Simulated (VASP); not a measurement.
# Bands of Li along high-symmetry lines

A slab with the composition Li, 10.9 Å thick; a = 4.963 Å in the plane. The bands below were calculated in VASP with the LDA functional (a plane-wave cutoff of 300 eV and 6 × 6 × 1 k-points). Dots are the computed points. Zero is the Fermi level.

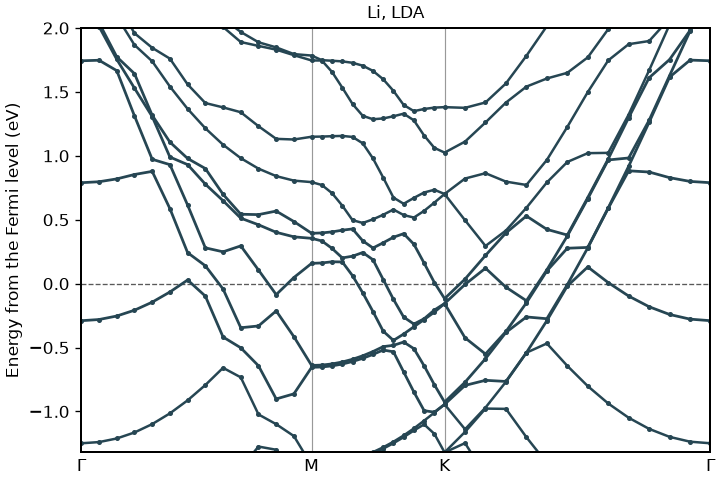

Five bands cross the Fermi level on these lines, so there is no gap. The lowest of them runs from −1.01 eV between K and M (about 8 % of the way from K) to 0.13 eV between Γ and K (about 46 % of the way from Γ). Another, higher up, runs from −0.93 eV at K to 0.88 eV between Γ and K (about 31 % of the way from Γ).

Cost of the run (VASP, SCF, bands and DOS, LDA, Li, 12 atoms, k-mesh 6×6×1, cutoff 300 eV): 40 s of wall time on 4 MPI ranks of AMD EPYC 7R43 (Zen 3), shared host.
